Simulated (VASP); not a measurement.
# CH₃F: projected density of states

CH₃F in the monoclinic space group P2₁/c, with a = 3.893 Å, b = 7.387 Å, c = 6.706 Å and β = 112.7°. An r²SCAN calculation by VASP (9 × 5 × 6 k-points). The curves are smoothed (Gaussian, σ = 0.1 eV). Projections count the spheres around the atoms, so they don't add up to the total; percentages are shares of the projected part. Zero is the top of the valence band.

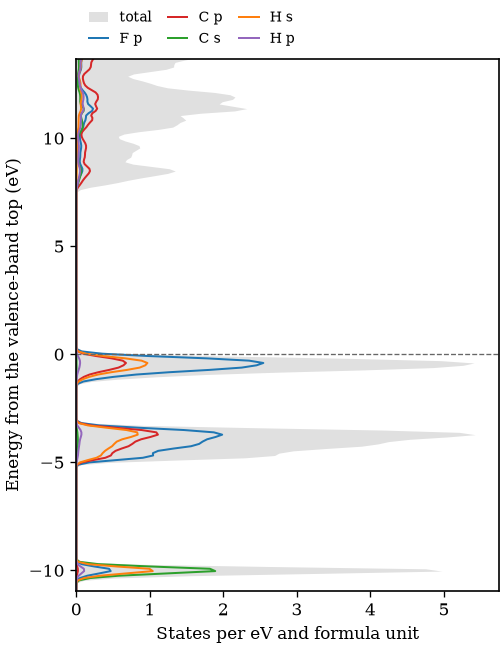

## Read from the plot

1. Which shell gives the states between −10.4 and −9.7 eV, and how many electrons per formula unit do they hold?
2. What are the highest filled states made of?
3. Read off the gap.

## Answers

1. A mix of C s (50 %), H s (27 %) and F p (12 %); 2 electrons.
2. Mostly F p (60 %) with H s (23 %) and C p (16 %), counted over the uppermost 1 eV.
3. About 7.7 eV.

r²SCAN as a rule gives too small a gap. The cell's volume is 5 % below the measured one.

Measured cost: 9 min on 8 MPI ranks of AMD EPYC 7R43 (Zen 3), shared host (VASP, SCF and DOS, r2SCAN, H3CF, 20 atoms, k-mesh 9×5×6, cutoff 520 eV).
